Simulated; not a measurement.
# Na_i (void) in SiC (F-43m), charge +1

How does the lattice of SiC (F-43m) respond to Na_i (void) at charge +1, and which states lie at the filling edge? The model is a cell of 54 host atoms with 1 Na put in.

Program: an electronic-structure code. Level of theory: plane-wave PAW DFT, r2SCAN; relaxation and single points of a defect supercell at fixed charge in a uniform background. Results are calculated unless marked as measured.

## 1. The starting structure

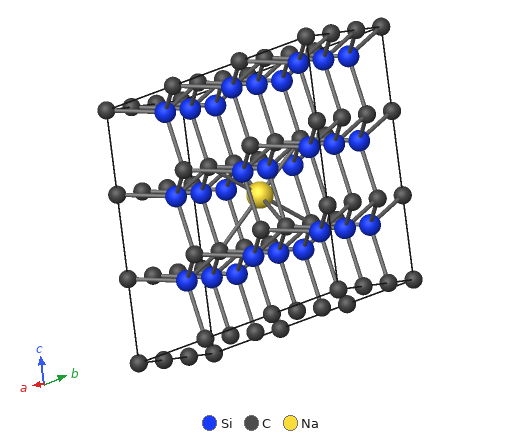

The starting structure, seen from a free direction (silicon blue, carbon dark grey, sodium yellow). Bonds to atoms that aren't drawn are left out. Some periodic images of atoms are drawn too.

The cell holds 55 atoms: 27 Si, 27 C and 1 Na. Its edges and angles: a = 9.242 Å, b = 9.242 Å, c = 9.242 Å, α = 60.0°, β = 60.0°, γ = 60.0°. It derives from SiC (space group F-43m). Nearest the centre at fractional (0.250, 0.250, 0.917): Na55 at 0.00 Å, Si25 at 1.89 Å, Si7 at 1.89 Å, Si19 at 1.89 Å, Si29 at 1.89 Å, C20 at 2.18 Å, C8 at 2.18 Å, C2 at 2.18 Å. The cell carries charge +1.

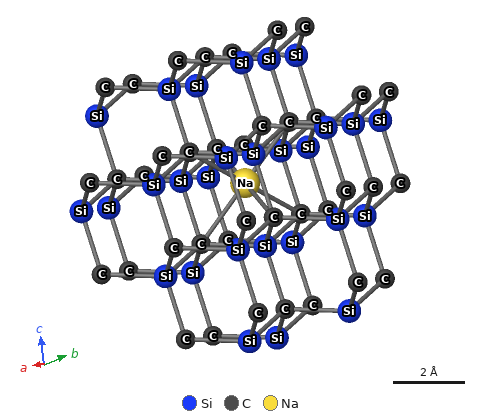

The atoms within 5 Å of the centre.

Screening for the image-charge correction: ε∞ = 7.06, ε0 = 10.43, computed on the host (DFPT, PBEsol, on the r2SCAN cell), and a cell off the functional's own equilibrium shifts the ionic part.

The cell's shortest repeat is 9.2 Å.

## 2. Relaxation, r2SCAN

Random displacements of about 0.05 Å break the site symmetry at the start, so that the relaxation can reach a distorted minimum if there is one. Forces are taken on a 2×2×2 shifted mesh. The cell holds 1 electron fewer than the neutral one, with a uniform background that keeps it neutral on the whole.

File qp1.relax/input.yaml:

```yaml
crystal:
  lattice:
    - [0.0, 6.53488873, 6.53488873]
    - [6.53488873, 0.0, 6.53488873]
    - [6.53488873, 6.53488873, 0.0]
  atoms:
    - { symbol: Si, position: [0.0, 0.0, 0.0] }
    - { symbol: C, position: [0.08333333, 0.08333333, 0.08333333] }
    - { symbol: Si, position: [0.0, 0.0, 0.33333333] }
    - { symbol: C, position: [0.08333333, 0.08333333, 0.41666667] }
    - { symbol: Si, position: [0.0, 0.0, 0.66666667] }
    - { symbol: C, position: [0.08333333, 0.08333333, 0.75] }
    - { symbol: Si, position: [0.0, 0.33333333, 0.0] }
    - { symbol: C, position: [0.08333333, 0.41666667, 0.08333333] }
    - { symbol: Si, position: [0.0, 0.33333333, 0.33333333] }
    - { symbol: C, position: [0.08333333, 0.41666667, 0.41666667] }
    - { symbol: Si, position: [0.0, 0.33333333, 0.66666667] }
    - { symbol: C, position: [0.08333333, 0.41666667, 0.75] }
    - { symbol: Si, position: [0.0, 0.66666667, 0.0] }
    - { symbol: C, position: [0.08333333, 0.75, 0.08333333] }
    - { symbol: Si, position: [0.0, 0.66666667, 0.33333333] }
    - { symbol: C, position: [0.08333333, 0.75, 0.41666667] }
    - { symbol: Si, position: [0.0, 0.66666667, 0.66666667] }
    - { symbol: C, position: [0.08333333, 0.75, 0.75] }
    - { symbol: Si, position: [0.33333333, 0.0, 0.0] }
    - { symbol: C, position: [0.41666667, 0.08333333, 0.08333333] }
    - { symbol: Si, position: [0.33333333, 0.0, 0.33333333] }
    - { symbol: C, position: [0.41666667, 0.08333333, 0.41666667] }
    - { symbol: Si, position: [0.33333333, 0.0, 0.66666667] }
    - { symbol: C, position: [0.41666667, 0.08333333, 0.75] }
    - { symbol: Si, position: [0.33333333, 0.33333333, 0.0] }
    - { symbol: C, position: [0.41666667, 0.41666667, 0.08333333] }
    - { symbol: Si, position: [0.33333333, 0.33333333, 0.33333333] }
    - { symbol: C, position: [0.41666667, 0.41666667, 0.41666667] }
    - { symbol: Si, position: [0.33333333, 0.33333333, 0.66666667] }
    - { symbol: C, position: [0.41666667, 0.41666667, 0.75] }
    - { symbol: Si, position: [0.33333333, 0.66666667, 0.0] }
    - { symbol: C, position: [0.41666667, 0.75, 0.08333333] }
    - { symbol: Si, position: [0.33333333, 0.66666667, 0.33333333] }
    - { symbol: C, position: [0.41666667, 0.75, 0.41666667] }
    - { symbol: Si, position: [0.33333333, 0.66666667, 0.66666667] }
    - { symbol: C, position: [0.41666667, 0.75, 0.75] }
    - { symbol: Si, position: [0.66666667, 0.0, 0.0] }
    - { symbol: C, position: [0.75, 0.08333333, 0.08333333] }
    - { symbol: Si, position: [0.66666667, 0.0, 0.33333333] }
    - { symbol: C, position: [0.75, 0.08333333, 0.41666667] }
    - { symbol: Si, position: [0.66666667, 0.0, 0.66666667] }
    - { symbol: C, position: [0.75, 0.08333333, 0.75] }
    - { symbol: Si, position: [0.66666667, 0.33333333, 0.0] }
    - { symbol: C, position: [0.75, 0.41666667, 0.08333333] }
    - { symbol: Si, position: [0.66666667, 0.33333333, 0.33333333] }
    - { symbol: C, position: [0.75, 0.41666667, 0.41666667] }
    - { symbol: Si, position: [0.66666667, 0.33333333, 0.66666667] }
    - { symbol: C, position: [0.75, 0.41666667, 0.75] }
    - { symbol: Si, position: [0.66666667, 0.66666667, 0.0] }
    - { symbol: C, position: [0.75, 0.75, 0.08333333] }
    - { symbol: Si, position: [0.66666667, 0.66666667, 0.33333333] }
    - { symbol: C, position: [0.75, 0.75, 0.41666667] }
    - { symbol: Si, position: [0.66666667, 0.66666667, 0.66666667] }
    - { symbol: C, position: [0.75, 0.75, 0.75] }
    - { symbol: Na, position: [0.25, 0.25, 0.916667] }
  host:
    repeats: [3, 3, 3]
    atoms:
      - { symbol: Si, position: [0.0, 0.0, 0.0] }
      - { symbol: C, position: [0.25, 0.25, 0.25] }
total_charge: 1
basis:
  ecutwfc: 500
  xc_grid: 2
hamiltonian:
  xc: r2scan
  pseudopotentials: { kind: paw, paw: { folder: soft_1 } }
kpoints:
  mp_grid: { grid: [2, 2, 2], shift: [0.5, 0.5, 0.5] }
scf:
  occupations: { method: fixed }
  max_iter: 100
output:
  forces: true
  charged_corrections:
    epsilon: 7.06
    static_epsilon: 10.43
    defect_position: [0.25, 0.25, 0.916667]
relax:
  f_tol: 0.02
  max_steps: 80
  random_displacement: { amplitude: 0.05, seed: 2693 }
checkpoint:
  write: "../qp1.relax.run"
  compress: false
  write_wavefunctions: true
  write_every: 100000
```

On the command line:

```console
> dft run input.yaml --threads 4 --pin off --max-ram 7536MiB --backend cpu --events-out ev --progress --plain --runs-dir out
```

Numbers of over 12 decimals in the logs are rounded to 6 here.

The program printed:

```text
[... repeated set-up lines and file paths are left out, and long positions are rounded to six places ...]
Engine: dft, aarch64-unknown-linux-gnu
Pseudopotentials: kind: paw
Pseudopotential: Si, paw, valence charge 4, recommended cutoff 500 eV (meta_gga), soft_1/Si.paw
Pseudopotential: C, paw, valence charge 4, recommended cutoff 500 eV (meta_gga), soft_1/C.paw
Pseudopotential: Na, paw, valence charge 9, recommended cutoff 500 eV (meta_gga), soft_1/Na.paw
Functional definition: r2SCAN
  parameter k0 = 0.174
  parameter k1 = 0.065
  parameter a1 = 4.9479
  exchange = r2scan_x(k0 = k0, k1 = k1, a1 = a1)
  correlation = r2scan_c
Crystal: 55 atoms, lattice volume = 558.142 Å³
Basis set: ecut = 500 eV, 14163 PW (Γ), exchange–correlation on 144×144×144 points (8 copies of the dense FFT grid, shifted against one another)
Bands: 167, of which v1, the nominal top of the filled ones, is band 112 counted from 1 (111 counted from 0)
Symmetry: 1 space group operations
k-points: 4 of 8 (time reversal used)
Non-local potential: Si, projectors of the file, l = 0: 2, l = 1: 2, l = 2: 1
Non-local potential: C, projectors of the file, l = 0: 2, l = 1: 2, l = 2: 1
Non-local potential: Na, projectors of the file, l = 0: 3, l = 1: 2, l = 2: 1
PAW form: soft (Blöchl's): semilocal exchange-correlation on the pseudo side does not see the compensation charge
PAW frozen core: Si, regenerated for the run's functional (the file was generated under x = pbe(κ = 0.804, μ = 0.219515), c = pbe(β = 0.066725))
PAW frozen core: C, regenerated for the run's functional (the file was generated under x = pbe(κ = 0.804, μ = 0.219515), c = pbe(β = 0.066725))
PAW frozen core: Na, regenerated for the run's functional (the file was generated under x = pbe(κ = 0.804, μ = 0.219515), c = pbe(β = 0.066725))
PAW one-centre angular grid: Si, 302 points (default); XC on 160 Gauss nodes
PAW one-centre angular grid: C, 302 points (default); XC on 219 of its mesh's 2255 points in the sphere
PAW one-centre angular grid: Na, 302 points (default); XC on 317 of its mesh's 2451 points in the sphere
Initial density: superposition of atomic densities (chi_scale 0.1, normalization cell, long waves kept (reshape's long-wave potential 0.17 eV rms))
Initial wavefunctions: pseudopotential atomic-orbital guess
Functional: x = r2scan, c = r2scan; τ floored in thin density (d = 2e-4 eV/Å³)
SCF iter   1: F=—  HF=-25585.057463 eV  |F-HF|=—  |Δ(HF+E_count)|=         —  Δρ=1.36e-1  dr2=1.29e2  dr2_τ=1.40e1  ethr=3.10e-3  ⟨swp⟩=5.0  Hψ=2325  notcnv=0  defer=202
preconditioner: auto → Resta (q_TF=auto, 2.343 Å⁻¹)  ε∞=3.9  [insulator: Δε(μ)=3.467 eV  Ē_g=13.612 eV  n_scr=112 (ndim 8)  ℏωp=23.1 eV  f_vac=0.000  ε∞_Penn≈3.9]
SCF iter   2: F=—  HF=-25552.722077 eV  |F-HF|=—  |Δ(HF+E_count)|=    3.23e1  Δρ=5.10e-2  dr2=1.50e1  dr2_τ=1.38e0  ethr=3.10e-3  ⟨swp⟩=3.0  Hψ=1443  notcnv=0  defer=202
SCF iter   3: F=—  HF=-25552.929665 eV  |F-HF|=—  |Δ(HF+E_count)|=   2.08e-1  Δρ=1.87e-2  dr2=1.33e0  dr2_τ=4.92e-2  ethr=3.10e-3  ⟨swp⟩=3.0  Hψ=919  notcnv=0  defer=212
SCF iter   4: F=—  HF=-25553.174986 eV  |F-HF|=—  |Δ(HF+E_count)|=   2.45e-1  Δρ=2.00e-3  dr2=1.64e-2  dr2_τ=2.28e-3  ethr=5.93e-4  ⟨swp⟩=3.0  Hψ=970  notcnv=0  defer=211
SCF iter   5: F=—  HF=-25553.179792 eV  |F-HF|=—  |Δ(HF+E_count)|=   4.81e-3  Δρ=4.91e-4  dr2=1.14e-3  dr2_τ=8.69e-5  ethr=7.31e-6  ⟨swp⟩=2.5  Hψ=809  notcnv=0  defer=212
SCF iter   6: F=—  HF=-25553.180031 eV  |F-HF|=—  |Δ(HF+E_count)|=   2.39e-4  Δρ=1.43e-4  dr2=1.22e-4  dr2_τ=1.72e-5  ethr=5.07e-7  ⟨swp⟩=2.0  Hψ=1048  notcnv=0  defer=212
SCF iter   7: F=-25553.180026 eV  HF=-25553.180025 eV  |F-HF|=4.06e-7  |Δ(HF+E_count)|=   5.87e-6  Δρ=2.88e-5  dr2=3.88e-6  dr2_τ=2.66e-7  ethr=4.46e-9  ⟨swp⟩=4.0  Hψ=2564  notcnv=0
SCF 1 converged in 7 iterations: F = -25553.180026 eV  dr2 = 3.88e-6
  greatest PAW one-centre occupation: 1.004 electrons in one spin orbital (limit 2), on the Na atom at site 54 (counted from 0), in its partial waves of l = 1
relax step   1: F+E_penalty+E_count = -25553.18002559 eV  Δ(F+E_penalty+E_count) = +0.000e0 eV  max|allowed force component| = 6.261e0 eV/Å  Δτ_max = 0.0000 Å  (7 SCF iters, dr2 threshold 1.00e-5 eV, accepted)
[... the SCF cycles and remarks between the steps are left out from here to the last step ...]
relax step   2: F+E_penalty+E_count = -25557.24098542 eV  Δ(F+E_penalty+E_count) = -4.061e0 eV  max|allowed force component| = 2.048e0 eV/Å  Δτ_max = 0.1579 Å  (6 SCF iters, dr2 threshold 1.00e-4 eV, accepted)
relax step   3: F+E_penalty+E_count = -25557.96515799 eV  Δ(F+E_penalty+E_count) = -7.242e-1 eV  max|allowed force component| = 1.434e-1 eV/Å  Δτ_max = 0.0817 Å  (5 SCF iters, dr2 threshold 1.00e-4 eV, accepted)
relax step   4: F+E_penalty+E_count = -25557.96906232 eV  Δ(F+E_penalty+E_count) = -3.904e-3 eV  max|allowed force component| = 1.154e-2 eV/Å  Δτ_max = 0.0064 Å  (4 SCF iters, dr2 threshold 1.29e-6 eV, accepted)
iter 1 solved again at ethr=4.38e-10 eV; its pass at ethr=3.10e-3 eV (dr2=9.80e-7 eV) is discarded
SCF iter   1: F=—  HF=-25557.969062 eV  |F-HF|=—  |Δ(HF+E_count)|=         —  Δρ=1.54e-5  dr2=9.80e-7  dr2_τ=8.38e-8  ethr=4.38e-10  ⟨swp⟩=1.0  Hψ=1572  notcnv=0  defer=212
SCF iter   2: F=—  HF=-25557.969062 eV  |F-HF|=—  |Δ(HF+E_count)|=   2.63e-7  Δρ=9.30e-6  dr2=3.38e-7  dr2_τ=7.74e-9  ethr=4.37e-10  ⟨swp⟩=2.0  Hψ=881  notcnv=0  defer=212
SCF iter   3: F=-25557.969063 eV  HF=-25557.969063 eV  |F-HF|=2.60e-9  |Δ(HF+E_count)|=   2.14e-7  Δρ=1.71e-6  dr2=1.43e-8  dr2_τ=3.06e-9  ethr=4.46e-11  ⟨swp⟩=3.0  Hψ=2130  notcnv=0
SCF 5 converged in 3 iterations: F = -25557.969063 eV  dr2 = 1.43e-8
relax step   5: F+E_penalty+E_count = -25557.96906252 eV  Δ(F+E_penalty+E_count) = -1.956e-7 eV  max|allowed force component| = 1.156e-2 eV/Å  Δτ_max = 0.0000 Å  (3 SCF iters, accepted)
NSCF: frozen V_eff on 4 k-points
the band table was solved once a step of the walk had ended and its energy, with any forces and stress, was formed, with the checks that follow a solve (3864 applications of the Hamiltonian). They found nothing against the state; [...]
iter 1 solved again at ethr=6.42e-12 eV; its pass at ethr=3.10e-3 eV (dr2=1.44e-8 eV) is discarded
SCF iter   1: F=—  HF=-25557.969063 eV  |F-HF|=—  |Δ(HF+E_count)|=         —  Δρ=1.71e-6  dr2=1.43e-8  dr2_τ=3.06e-9  ethr=6.42e-12  ⟨swp⟩=1.0  Hψ=1868  notcnv=0
SCF iter   2: F=-25557.969063 eV  HF=-25557.969063 eV  |F-HF|=2.68e-9  |Δ(HF+E_count)|=   3.29e-9  Δρ=9.57e-7  dr2=4.01e-9  dr2_τ=1.40e-10  ethr=6.40e-12  ⟨swp⟩=3.0  Hψ=1547  notcnv=0
SCF 6 converged in 2 iterations: F = -25557.969063 eV  dr2 = 4.01e-9
NSCF: frozen V_eff on 4 k-points
the band table was solved once a step of the walk had ended and its energy, with any forces and stress, was formed, with the checks that follow a solve (2480 applications of the Hamiltonian). They found nothing against the state; [...]
SCF converged after 2 iterations
Free energy (F): -25557.969063 eV
Harris-Foulkes:  -25557.969063 eV  (|F-HF|=2.68e-9)
Internal energy: -25557.969063 eV  (E = F + TS)
E sigma→0 (E₀):  -25557.969063 eV
Fermi energy:    9.536178 eV
--- Per-component energies (eV) ---
  E_band       = 554.978622
  E_kinetic    = 3730.423769
  E_local      = -4223.406463  (includes V_loc(G=0)·N_el)
  E_nonlocal   = 1471.885269
  E_hartree    = 1508.890034
  E_xc         = -2771.143026
  E_vxc        = -3228.158605  (∫ρ·V_xc dr)
  E_paw        = -17036.114711  (= ΣΔE_a)
  E_vpaw       = -364.745785  (= ΣTr[D̂ρ^β])
  E_aug_tail   = 0.000377  (compensation charges beyond the density's cutoff)
  E_vtau       = 151.200088  (kinetic-family band-sum trace: ∫τ·v_τ [+ j·A + Jᵃ·Aᵃ] dr)
  E_ewald      = -8235.745456
  E_core_change = -2.758856  (= ΣΔE_core)
  E_smearing   = -0.000000  (= −TS)
  E_closure    = -0.000000  (closes the sum)
  E_deformation_potential = 18.488653  (in the stress; not in F)
  Σ components = -25557.969063   (vs F -25557.969063, Δ=0.00e0)
--- Forces (eV/Å), atoms counted from 1 ---
  atom   1  Si     0.00047341     0.00129868    -0.00303388
  atom   2  C      0.00213838    -0.00004020     0.00880177
  [... 4 atoms left out ...]
  atom   7  Si    -0.00431618    -0.01142632    -0.01088315
  atom   8  C     -0.00390376     0.00503045     0.00219942
  [... 10 atoms left out ...]
  atom  19  Si    -0.00839721     0.00305908    -0.00700150
  atom  20  C     -0.00089869    -0.00275205     0.00004641
  [... 3 atoms left out ...]
  atom  24  C      0.00572775    -0.00059369     0.00331142
  atom  25  Si     0.01154119     0.00064315     0.00619646
  [... 3 atoms left out ...]
  atom  29  Si    -0.00748562    -0.00753293     0.00108579
  atom  30  C      0.00096719     0.00192666    -0.00110493
  [... 24 atoms left out ...]
  atom  55  Na     0.00181186     0.00184921    -0.00006274
  max |Σ_I F_I| component: 1.75e-3 eV/Å
--- Charged-cell corrections in eV (Makov–Payne, q = +1.000 e, ε = 10.430) ---
  F (periodic)     = -25557.969063  (uncorrected; the corrections below are reported, never added to it)
  E_corr1          = +0.242156  (monopole, q²α_M/2εL)
  F Makov-Payne    = -25557.726906  (F + E_corr1; no measured alignment; for a localised charge, not one spread in a band: unchecked)
  no potential alignment in this run, which stands beside a crystal: run the host's input off dft write-host-input, and read the two finished runs by dft place-levels (neither reads a slab, a wire or a sheet, whose cell leaves a vacuum)
--- Band table (eV) ---
  k-point 0: bands = ["-44.8989", "-15.5483", "-15.5475", "-15.5473", [... 159 left out ...] "18.1019", "18.5783", "18.5956", "18.5957"]
  k-point 1: bands = ["-44.8989", "-15.5483", "-15.5475", "-15.5473", [... 159 left out ...] "18.2113", "18.3541", "18.3752", "18.4096"]
  [... further k-points left out ...]
--- Relaxed structure (5 steps of the walk, 5 accepted, 0 SCFs on fresh bases) ---
  F+E_penalty+E_count = -25557.96906252 eV   max|allowed force component| = 1.156e-2 eV/Å
  atoms:
    - { symbol: Si, position: [-0.000476, -0.000607, 0.000222] }
    - { symbol: C, position: [0.081110, 0.080969, 0.086078] }
    [... 4 atoms left out ...]
    - { symbol: Si, position: [-0.026593, 0.342165, 0.009378] }
    - { symbol: C, position: [0.081129, 0.418881, 0.086079] }
    [... 10 atoms left out ...]
    - { symbol: Si, position: [0.342265, -0.026725, 0.009331] }
    - { symbol: C, position: [0.419021, 0.081001, 0.086071] }
    [... 3 atoms left out ...]
    - { symbol: C, position: [0.419023, 0.080961, 0.748183] }
    - { symbol: Si, position: [0.342351, 0.342097, 0.009340] }
    [... 3 atoms left out ...]
    - { symbol: Si, position: [0.342286, 0.342147, 0.640446] }
    - { symbol: C, position: [0.419007, 0.418886, 0.748182] }
    [... 24 atoms left out ...]
    - { symbol: Na, position: [0.250064, 0.249935, 0.917101] }
```

The job ended after 2.1 min (4 threads of Arm Neoverse V1, shared host; peak memory 2.8 GiB).

Relaxation path:

```csv
step,energy less that of the first step (eV),largest force component (eV/Å)
1,0.0000,6.2605
2,-4.0610,2.0485
3,-4.7851,0.1434
4,-4.7890,0.0115
5,-4.7890,0.0116
```

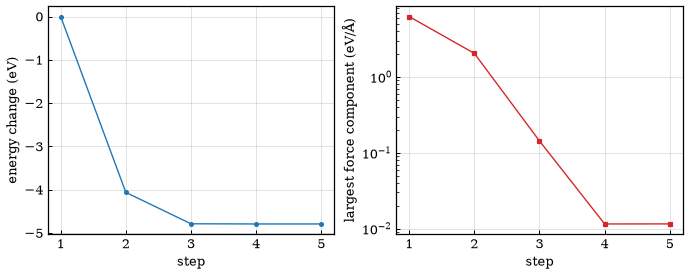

Energy and largest force along the relaxation.

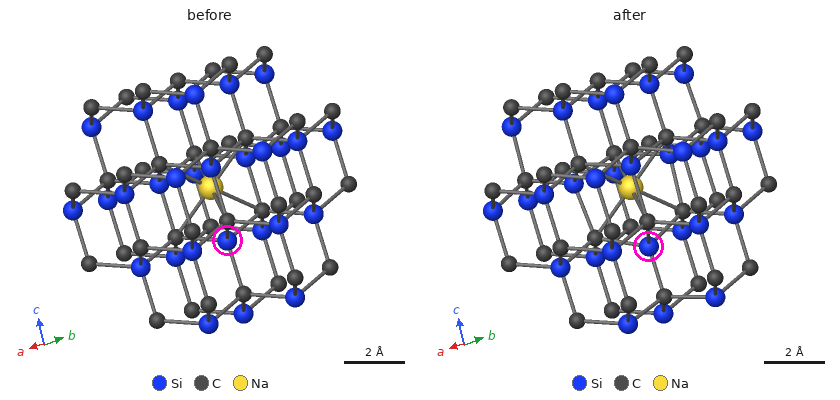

Before and after: the atoms that start within 5 Å of the centre. Si29, which moves most, is ringed if it is among them.

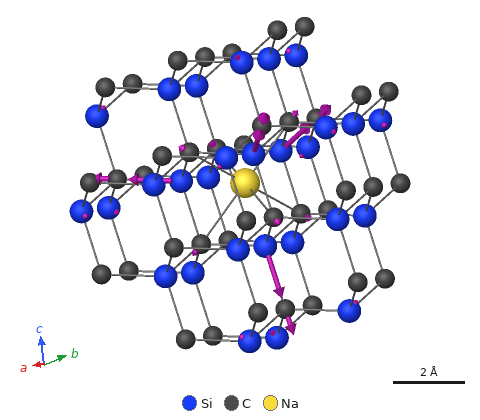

Displacements in the relaxation from the typed sites near the centre, exaggerated, the mean shift taken out; the longest in the cell stands for 0.20 Å.

The atoms that moved most (Å, from the sites as typed, ahead of the random displacement, the mean shift of all atoms taken out):

```csv
atom,dx,dy,dz,length
Si29,-0.116,-0.116,0.116,0.201
Si25,0.116,0.117,0.116,0.201
Si7,0.117,-0.116,-0.116,0.201
Si19,-0.116,0.116,-0.116,0.201
C26,0.050,0.050,0.050,0.086
C28,-0.050,-0.050,0.050,0.086
C44,0.050,-0.049,-0.050,0.086
C32,-0.050,0.050,-0.049,0.086
```

The largest force component ends at 0.0116 eV/Å, within the tolerance of 0.02 eV/Å. The energy fell by 4.79 eV, counted from the randomly displaced start.

Neighbours of Na55 at the end:

```csv
atom,distance (Å)
Si29,2.088
Si7,2.088
Si19,2.088
Si25,2.088
C12,2.208
C24,2.208
C30,2.208
C2,2.208
C8,2.208
C20,2.208
```

[end of part 1 of 2]

[Logs are printed without paths, hosts, clocks, repeated set-up lines and the standing remarks that a program may print on its own settings, such as how far it seeks lower states.]

[Hosts, paths, dates, database ids (printed as entryN), source tags and the programs' standing remarks are cut or masked in the printed files.]

[A defect's name tells the site on which it was built; relaxed atoms can leave that site.]

[For some hosts the program warned that the k-mesh of the response run may be too coarse for force constants and the static dielectric constant; such warnings are not shown here.]
